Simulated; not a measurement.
# PbI₂ seen along its three axes

PbI₂, trigonal, space group P3̄m1 (No. 164); a = 4.546 Å and c = 7.058 Å. This is the relaxed structure, by PBEsol.

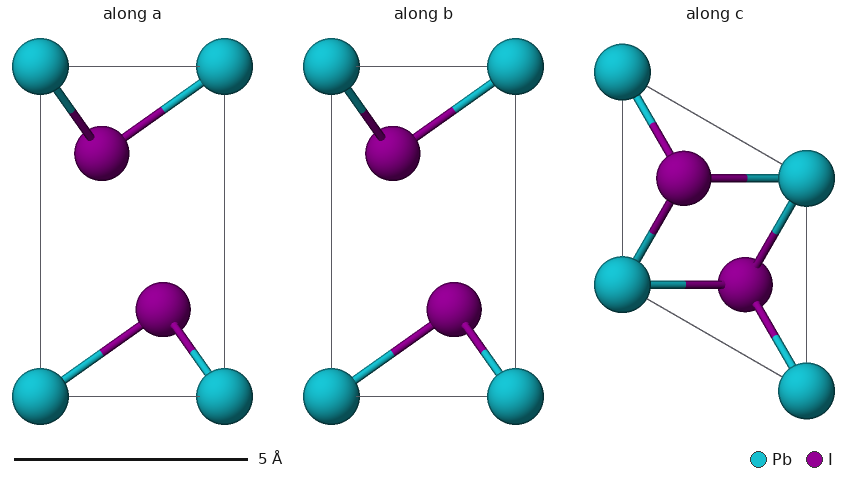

Down c the outline of the cell is a rhombus with angles of 60° and 120°, 4.55 Å on a side. The other two views show the cell's height c = 7.06 Å.

Atoms that lie behind one another merge in such a view: the 10 balls drawn show at 6 places down a, 6 places down b and 6 places down c.

Cost of the run (cell relaxation, PBEsol, PbI2, 3 atoms, k-mesh 6×6×4, cutoff 420 eV): 6.2 s of wall time on 4 threads of Arm Neoverse V1, shared host.
